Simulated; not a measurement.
# Collinear magnetic orders of CoSn

A self-consistent run ends on one state, which hangs on the start. Several orders of CoSn are therefore started and their energies compared.

Program: an electronic-structure code. Level of theory: PBEsol; plane-wave spin-polarised DFT, collinear, default PAW files, self-consistent single point. Results are calculated unless marked as measured.

## Step 1: The starting structure

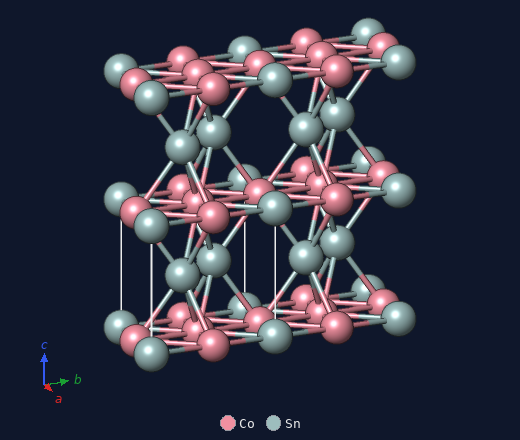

The starting structure, seen slightly off an axis (cobalt pink, tin teal). 1×2×2 cells are drawn. Some periodic images of atoms are drawn too.

Coordinates:

```cif
data_structure
_symmetry_space_group_name_H-M 'P 1'
_symmetry_Int_Tables_number 1
_cell_length_a 5.2460
_cell_length_b 5.2460
_cell_length_c 4.1876
_cell_angle_alpha 90.000
_cell_angle_beta 90.000
_cell_angle_gamma 120.000
_cell_volume 99.81
loop_
_atom_site_label
_atom_site_type_symbol
_atom_site_fract_x
_atom_site_fract_y
_atom_site_fract_z
_atom_site_occupancy
Co1 Co 0.00000 0.50000 0.00000 1
Co2 Co 0.50000 0.50000 0.00000 1
Co3 Co 0.50000 0.00000 0.00000 1
Sn4 Sn 0.66667 0.33333 0.50000 1
Sn5 Sn 0.33333 0.66667 0.50000 1
Sn6 Sn 0.00000 0.00000 0.00000 1
```

## Step 2: Order 1, typed as ferro +++

The first start has every moment pointing the same way.

input.yaml reads:

```yaml
crystal:
  lattice:
    - [5.2460399276, 0.0, 0.0]
    - [-2.6230199638, 4.5432038466, 0.0]
    - [0.0, 0.0, 4.1875903]
  atoms:
    - { symbol: Co, position: [0.0, 0.5, 0.0], spin: 2.0 }
    - { symbol: Co, position: [0.5, 0.5, 0.0], spin: 2.0 }
    - { symbol: Co, position: [0.5, 0.0, 0.0], spin: 2.0 }
    - { symbol: Sn, position: [0.66666667, 0.33333333, 0.5] }
    - { symbol: Sn, position: [0.33333333, 0.66666667, 0.5] }
    - { symbol: Sn, position: [0.0, 0.0, 0.0] }
magnetization:
  spin_polarized: true
kpoints:
  mp_grid: { grid: [8, 8, 10] }
hamiltonian:
  xc: pbesol
scf:
  occupations: { method: fermi_dirac, width: 0.1 }
  lower_state_search: "off"
checkpoint:
  write: ground.run
  compress: false
  write_wavefunctions: false
  write_every: 100000
```

On the command line:

```sh
> dft run input.yaml --threads 4 --pin off --max-ram 15360MiB --backend cpu --events-out ev --progress --plain --runs-dir out
```

Numbers of over 12 decimals in the logs are rounded to 6 here.

The program printed:

```text
Engine: dft, aarch64-unknown-linux-gnu
Pseudopotentials: kind: paw
Pseudopotential: Co, paw, valence charge 17, recommended cutoff 420 eV (normal), Co.paw
Pseudopotential: Sn, paw, valence charge 14, recommended cutoff 420 eV (normal), Sn.paw
Functional definition: PBEsol
  exchange = pbesol_x
  correlation = pbesol_c
Crystal: 6 atoms, lattice volume = 99.806 Å³
Basis set: ecut = 420 eV, 1939 PW (Γ)
Bands: 60, of which v1, the nominal top of the filled ones, is band 47 counted from 1 (46 counted from 0)
Symmetry: 24 space group operations
Space group: P6/mmm (ITA 191), of the structure as read, at distance tolerance 4.6e-5 Å
Magnetic group: BNS 191.233 (UNI 1463), of the structure as read, at distance tolerance 4.6e-5 Å
k-points: 60 of 640
Non-local potential: Co, projectors of the file, l = 0: 3, l = 1: 2, l = 2: 3, l = 3: 1
Non-local potential: Sn, projectors of the file, l = 0: 2, l = 1: 2, l = 2: 2, l = 3: 2
PAW form: soft (Blöchl's): semilocal exchange-correlation on the pseudo side does not see the compensation charge
PAW frozen core: Co, regenerated for the run's functional, and the local potential with it (the file was generated under x = pbe(κ = 0.804, μ = 0.219515), c = pbe(β = 0.066725))
PAW frozen core: Sn, regenerated for the run's functional, and the local potential with it (the file was generated under x = pbe(κ = 0.804, μ = 0.219515), c = pbe(β = 0.066725))
PAW one-centre angular grid: Co, 590 points (default); XC on 64 Gauss nodes
PAW one-centre angular grid: Sn, 590 points (default); XC on 64 Gauss nodes
Initial density: superposition of atomic densities (chi_scale 0.1, normalization cell)
Starting moments: Σ|m| = 6 μB on 3 of 6 sites
Initial wavefunctions: pseudopotential atomic-orbital guess
Functional: x = pbesol(κ = 0.804, μ = 0.123457), c = pbesol(β = 0.046)
SCF iter   1: F=—  HF=-33133.419496 eV  |F-HF|=—  |Δ(HF+E_count)|=         —  Δρ=1.77e-1 (↑3.09e-2 ↓1.77e-1)  dr2=3.67e1  dr2_m=8.37e0  M=1.561 μB ∫|m|=2.157 μB  β_m=0.30  ethr=3.10e-3  ⟨swp⟩=7.8  Hψ=29524  notcnv=0  defer=68
preconditioner: auto → Kerker (q_TF=auto, 2.696 Å⁻¹)  [metal: Δε(μ)=0.028 eV  Ē_g=15.568 eV  σ=0.100 eV  W_gap=0.07  n_scr=26 (ndim 8)  ℏωp=30.9 eV  f_vac=0.000  D(μ)=3.23/eV (n_scr^D=26)]
spin=Collinear: Kerker preconditioning applied to the charge; magnetization (m = ρ↑ − ρ↓) channel mixes plain (no charge-response kernel on spin).
SCF iter   2: F=—  HF=-33130.738349 eV  |F-HF|=—  |Δ(HF+E_count)|=    2.68e0  Δρ=8.39e-2 (↑8.39e-2 ↓3.82e-2)  dr2=4.99e0  dr2_m=2.57e0  M=2.085 μB ∫|m|=2.735 μB  β_m=0.30  ethr=3.10e-3  ⟨swp⟩=3.0  Hψ=15986  notcnv=0  defer=466
SCF iter   3: F=—  HF=-33130.122683 eV  |F-HF|=—  |Δ(HF+E_count)|=   6.16e-1  Δρ=5.58e-2 (↑4.69e-2 ↓5.58e-2)  dr2=4.62e0  dr2_m=2.11e0  M=1.709 μB ∫|m|=2.340 μB  β_m=0.30  ethr=3.10e-3  ⟨swp⟩=2.1  Hψ=11019  notcnv=0  defer=412
SCF iter   4: F=—  HF=-33129.130431 eV  |F-HF|=—  |Δ(HF+E_count)|=   9.92e-1  Δρ=4.16e-2 (↑4.16e-2 ↓1.02e-2)  dr2=1.58e0  dr2_m=5.01e-1  M=2.144 μB ∫|m|=2.675 μB  β_m=0.30  ethr=3.10e-3  ⟨swp⟩=4.0  Hψ=14389  notcnv=0  defer=412
SCF iter   5: F=—  HF=-33129.029499 eV  |F-HF|=—  |Δ(HF+E_count)|=   1.01e-1  Δρ=3.09e-2 (↑3.09e-2 ↓2.69e-2)  dr2=1.50e-1  dr2_m=7.51e-1  M=1.680 μB ∫|m|=2.264 μB  β_m=0.30  ethr=1.70e-3  ⟨swp⟩=2.1  Hψ=9272  notcnv=0  defer=405
SCF iter   6: F=—  HF=-33129.040731 eV  |F-HF|=—  |Δ(HF+E_count)|=   1.12e-2  Δρ=2.69e-2 (↑2.69e-2 ↓2.18e-2)  dr2=1.32e-1  dr2_m=5.29e-1  M=1.584 μB ∫|m|=2.117 μB  β_m=0.30  ethr=1.61e-4  ⟨swp⟩=2.1  Hψ=13609  notcnv=0  defer=405
SCF iter   7: F=—  HF=-33129.082491 eV  |F-HF|=—  |Δ(HF+E_count)|=   4.18e-2  Δρ=3.26e-2 (↑2.03e-2 ↓3.26e-2)  dr2=1.72e-1  dr2_m=6.34e-1  M=1.251 μB ∫|m|=1.798 μB  β_m=0.30  ethr=1.41e-4  ⟨swp⟩=2.1  Hψ=10494  notcnv=0  defer=412
SCF iter   8: F=—  HF=-33129.112871 eV  |F-HF|=—  |Δ(HF+E_count)|=   3.04e-2  Δρ=2.75e-2 (↑2.02e-2 ↓2.75e-2)  dr2=5.22e-2  dr2_m=5.18e-1  M=1.099 μB ∫|m|=1.607 μB  β_m=0.30  ethr=1.41e-4  ⟨swp⟩=2.1  Hψ=8927  notcnv=0  defer=412
SCF iter   9: F=—  HF=-33129.148406 eV  |F-HF|=—  |Δ(HF+E_count)|=   3.55e-2  Δρ=2.56e-2 (↑1.90e-2 ↓2.56e-2)  dr2=5.46e-2  dr2_m=4.52e-1  M=0.934 μB ∫|m|=1.412 μB  β_m=0.30  ethr=5.61e-5  ⟨swp⟩=1.0  Hψ=6782  notcnv=0  defer=412
SCF iter  10: F=—  HF=-33129.179323 eV  |F-HF|=—  |Δ(HF+E_count)|=   3.09e-2  Δρ=2.70e-2 (↑2.70e-2 ↓8.69e-3)  dr2=3.56e-1  dr2_m=2.72e-1  M=0.930 μB ∫|m|=1.337 μB  β_m=0.30  ethr=5.61e-5  ⟨swp⟩=2.0  Hψ=13567  notcnv=0  defer=412
[...]
spin-set hold released at iteration 14 (site moments contracting): the magnetisation degrees of freedom join the quasi-Newton model from the next iteration; the mixer history was flushed
[...]
SCF iter  16: F=—  HF=-33129.267397 eV  |F-HF|=—  |Δ(HF+E_count)|=   2.29e-2  Δρ=7.64e-3 (↑7.64e-3 ↓4.70e-3)  dr2=5.58e-3  dr2_m=3.48e-2  M=0.246 μB ∫|m|=0.398 μB  β_m=0.45  ethr=3.32e-8  ⟨swp⟩=3.8  Hψ=17948  notcnv=0  defer=409
SCF iter  17: F=—  HF=-33129.276546 eV  |F-HF|=—  |Δ(HF+E_count)|=   9.15e-3  Δρ=7.35e-4 (↑7.35e-4 ↓6.73e-4)  dr2=2.84e-4  dr2_m=4.15e-4  M=0.000 μB ∫|m|=0.016 μB  β_m=0.47  ethr=3.32e-8  ⟨swp⟩=4.0  Hψ=18537  notcnv=0  defer=410
SCF iter  18: F=—  HF=-33129.276789 eV  |F-HF|=—  |Δ(HF+E_count)|=   2.43e-4  Δρ=4.51e-4 (↑4.51e-4 ↓3.75e-4)  dr2=7.51e-5  dr2_m=1.25e-4  M=0.013 μB ∫|m|=0.026 μB  β_m=0.74  ethr=3.32e-8  ⟨swp⟩=2.0  Hψ=13533  notcnv=0  defer=412
SCF iter  19: F=—  HF=-33129.276986 eV  |F-HF|=—  |Δ(HF+E_count)|=   1.97e-4  Δρ=2.09e-4 (↑2.09e-4 ↓1.88e-4)  dr2=7.90e-5  dr2_m=6.84e-6  M=0.003 μB ∫|m|=0.006 μB  β_m=0.77  ethr=3.32e-8  ⟨swp⟩=2.1  Hψ=12469  notcnv=0  defer=412
SCF iter  20: F=—  HF=-33129.276990 eV  |F-HF|=—  |Δ(HF+E_count)|=   4.61e-6  Δρ=8.19e-5 (↑8.03e-5 ↓8.19e-5)  dr2=2.09e-5  dr2_m=4.12e-7  M=0.001 μB ∫|m|=0.001 μB  β_m=0.88  ethr=3.32e-8  ⟨swp⟩=2.0  Hψ=12275  notcnv=0  defer=412
SCF iter  21: F=—  HF=-33129.276991 eV  |F-HF|=—  |Δ(HF+E_count)|=   2.24e-7  Δρ=7.10e-5 (↑7.00e-5 ↓7.10e-5)  dr2=1.52e-5  dr2_m=1.17e-7  M=0.000 μB ∫|m|=0.001 μB  β_m=0.88  ethr=2.25e-8  ⟨swp⟩=1.0  Hψ=6786  notcnv=0  defer=412
SCF iter  22: F=—  HF=-33129.276989 eV  |F-HF|=—  |Δ(HF+E_count)|=   1.29e-6  Δρ=1.20e-5 (↑1.20e-5 ↓5.20e-6)  dr2=1.15e-7  dr2_m=3.10e-8  M=0.000 μB ∫|m|=0.000 μB  β_m=0.94  ethr=1.64e-8  ⟨swp⟩=1.9  Hψ=7198  notcnv=0  defer=412
iter 23 did not close the SCF: its close was put off for a magnetic moment that had not settled (scf_convergence_deferred on its scf_iter line)
SCF iter  23: F=-33129.276989 eV  HF=-33129.276989 eV  |F-HF|=1.82e-8  |Δ(HF+E_count)|=   5.41e-8  Δρ=2.73e-6 (↑2.46e-6 ↓2.73e-6)  dr2=2.85e-8  dr2_m=1.19e-9  M=0.000 μB ∫|m|=0.000 μB  β_m=0.97  ethr=1.08e-10  ⟨swp⟩=2.7  Hψ=13535  notcnv=0
SCF iter  24: F=-33129.276989 eV  HF=-33129.276989 eV  |F-HF|=1.16e-9  |Δ(HF+E_count)|=  2.18e-11  Δρ=8.70e-7 (↑8.70e-7 ↓7.96e-7)  dr2=3.29e-9  dr2_m=7.38e-12  M=0.000 μB ∫|m|=0.000 μB  ethr=3.07e-11  ⟨swp⟩=1.0  Hψ=16385  notcnv=0
WARN: the starting moments were not kept: the SCF closed with an absolute magnetisation of 6.4e-6 μB, where they sum to 6 μB in size (3 sites). That is at most 0.1 of that sum. Measured as dr2_m measures the in/out step, that magnetisation stands 1.8e-11 eV from none, at or under the dr2_threshold of 1.0e-7 eV: it is no larger than a step whose dr2_m would equal this threshold. The system may hold no moment; this SCF [...]
SCF 1 converged in 24 iterations: F = -33129.276989 eV  dr2 = 3.29e-9
  greatest PAW one-centre occupation: 1.001 electrons in one spin orbital (limit 2), on the Co atom at site 2 (counted from 0), in its partial waves of l = 1
SCF converged after 24 iterations
Magnetization: 0.0000 μB (46.5000 up, 46.5000 down)
Absolute magnetization: 0.0000 μB (∫|ρ↑−ρ↓|, with the PAW one-centre terms)
Spin contamination: 0.0000 ħ² per cell (⟨S²⟩ above its minimum at these occupations)
Per-site moments (μB) at R_I (Å): [(1.5898798933307041e-6, 1.065927), (1.5898798932443538e-6, 1.065927), (1.5898798934530009e-6, 1.065927), (-8.831168503956155e-8, 1.065927), (-8.831168472999256e-8, 1.065927), (-1.538609003063015e-7, 1.081996)]
Free energy (F): -33129.276989 eV
Harris-Foulkes:  -33129.276989 eV  (|F-HF|=1.16e-9)
Internal energy: -33129.143334 eV  (E = F + TS)
E sigma→0 (E₀):  -33129.210162 eV
Entropy (-TS):   -0.133655 eV (-22.276 meV/atom)
Fermi energy:    15.025465 eV
--- Per-component energies (eV) ---
  E_band       = -957.324413
  E_kinetic    = 1936.430029
  E_local      = -13285.993660  (includes V_loc(G=0)·N_el)
  E_nonlocal   = 1292.400637
  E_hartree    = 6281.771225
  E_xc         = -1612.035364
  E_vxc        = -906.587245  (∫ρ·V_xc dr)
  E_paw        = -16661.699898  (= ΣΔE_a)
  E_vpaw       = -2557.116359  (= ΣTr[D̂ρ^β])
  E_aug_tail   = 0.000164  (compensation charges beyond the density's cutoff)
  E_ewald      = -11081.436245
  E_core_change = 1.419777  (= ΣΔE_core)
  E_smearing   = -0.133655  (= −TS)
  E_closure    = -0.000000  (closes the sum)
  Σ components = -33129.276989   (vs F -33129.276989, Δ=0.00e0)
```

Run time: 21 s. Hardware: 4 threads of Arm Neoverse V2, shared host; peak memory 0.77 GiB.

The column dr2 measures how far the density is from self-consistency, as an energy; F and HF (Harris–Foulkes) agree once it is small.

The site moment vanishes on all atoms.

The run ends non-magnetic by the rule used here (no moment over 0.15 μB; the largest is 0.000).

## Step 3: Start 2: antiferro q=(0,0,1/2) +−+−+−

Wavevectors q are in fractions of the reciprocal vectors of the first cell as typed.

Opposed moments come next; the k mesh has the same density, so that energies compare.

The cell is doubled to 12 atoms to hold this order.

input.yaml, the sections that differ from step 2:

```yaml
crystal:
  lattice:
    - [5.2460399276, 0.0, 0.0]
    - [-2.6230199638, 4.5432038466, 0.0]
    - [0.0, 0.0, 8.3751806]
  atoms:
    - { symbol: Co, position: [0.0, 0.5, 0.0], spin: 2.0 }
    - { symbol: Co, position: [0.0, 0.5, 0.5], spin: -2.0 }
    - { symbol: Co, position: [0.5, 0.5, 0.0], spin: 2.0 }
    - { symbol: Co, position: [0.5, 0.5, 0.5], spin: -2.0 }
    - { symbol: Co, position: [0.5, 0.0, 0.0], spin: 2.0 }
    - { symbol: Co, position: [0.5, 0.0, 0.5], spin: -2.0 }
    - { symbol: Sn, position: [0.66666667, 0.33333333, 0.25] }
    - { symbol: Sn, position: [0.66666667, 0.33333333, 0.75] }
    - { symbol: Sn, position: [0.33333333, 0.66666667, 0.25] }
    - { symbol: Sn, position: [0.33333333, 0.66666667, 0.75] }
    - { symbol: Sn, position: [0.0, 0.0, 0.0] }
    - { symbol: Sn, position: [0.0, 0.0, 0.5] }
kpoints:
  mp_grid: { grid: [8, 8, 5] }
# magnetization, hamiltonian, scf, checkpoint: as in step 2
```

The program printed:

```text
[...]
Crystal: 12 atoms, lattice volume = 199.613 Å³
Basis set: ecut = 420 eV, 3933 PW (Γ)
Bands: 119, of which v1, the nominal top of the filled ones, is band 93 counted from 1 (92 counted from 0)
[... 1 set-up line as in the run before ...]
[...]
k-points: 30 of 320
[...]
Starting moments: Σ|m| = 12 μB on 6 of 12 sites
Starting magnetic order: antiferromagnet; a translation exchanges its spin sublattices: spin-degenerate at every k-point
[...]
SCF iter   1: F=—  HF=-66266.792137 eV  |F-HF|=—  |Δ(HF+E_count)|=         —  Δρ=1.27e-1 (↑1.27e-1 ↓1.27e-1)  dr2=7.22e1  dr2_m=1.67e1  M=0.000 μB ∫|m|=4.375 μB  β_m=0.30  ethr=3.10e-3  ⟨swp⟩=5.0  Hψ=12841  notcnv=0  defer=124
[...]
SCF iter  24: F=-66258.553979 eV  HF=-66258.553979 eV  |F-HF|=3.28e-8  |Δ(HF+E_count)|=   6.73e-8  Δρ=2.74e-6 (↑2.74e-6 ↓2.74e-6)  dr2=4.96e-8  dr2_m=1.70e-10  M=0.000 μB ∫|m|=0.000 μB  ethr=5.38e-11  ⟨swp⟩=2.0  Hψ=9605  notcnv=0
[...]
SCF 1 converged in 24 iterations: F = -66258.553979 eV  dr2 = 4.96e-8
[...]
SCF converged after 24 iterations
Magnetization: 0.0000 μB (93.0000 up, 93.0000 down)
Absolute magnetization: 0.0000 μB (∫|ρ↑−ρ↓|, with the PAW one-centre terms)
[...]
Per-site moments (μB) at R_I (Å): [(-4.041948781374194e-6, 1.065927), (4.041948781374194e-6, 1.065927), (-4.041948781374191e-6, 1.065927), (4.041948781374191e-6, 1.065927), (-4.0419487813741955e-6, 1.065927), (4.0419487813741955e-6, 1.065927), (0, 1.065927), (0, 1.065927), (0, 1.065927), (0, 1.065927), (2.1252091000181637e-7, 1.081996), (-2.1252091000181637e-7, 1.081996)]
Free energy (F): -66258.553979 eV
[...]
Internal energy: -66258.286676 eV  (E = F + TS)
E sigma→0 (E₀):  -66258.420327 eV
Entropy (-TS):   -0.267303 eV (-22.275 meV/atom)
Fermi energy:    15.025435 eV
[...]
```

Run time: 18 s. Hardware: 4 threads; peak memory 1.4 GiB.

The site moment vanishes on all atoms.

The run ends non-magnetic by the rule used here (no moment over 0.15 μB; the largest is 0.000).

## Step 4: What came out

```json
{"lowest state found": "non-magnetic", "starts that kept a moment": "0 of 2"}
```

**Reading.** None of the 2 starts keeps a moment, so these runs find no magnetism at this level; orders in larger cells may still exist. The runs' energies spread over under 0.001 meV an atom.

**Limits.** Only free energies at a smearing of 0.1 eV are compared; with states at the Fermi level the differences shift at zero width. Only 1 distinct collinear end states were compared; further patterns, canted and longer-period orders are not in the ranking. The cell is a computed entry of a database, at its computed volume; whether it is the phase that this substance takes at low temperature was not checked, so the results belong to this structure alone. The program's own search for lower states was off in the run that this rests on.

[Logs and program files are shortened in this print: banners, set-up blocks, solver, clock and traceback lines can be left out without a mark of their own.]

[Logs are printed without paths, hosts, clocks, repeated set-up lines and the standing remarks that a program may print on its own settings, such as how far it seeks lower states.]

[Hosts, paths, dates, database ids (printed as entryN), source tags and the programs' standing remarks are cut or masked in the printed files.]

[Where a cell is said to come from a database of computed structures, the database is the Materials Project.]
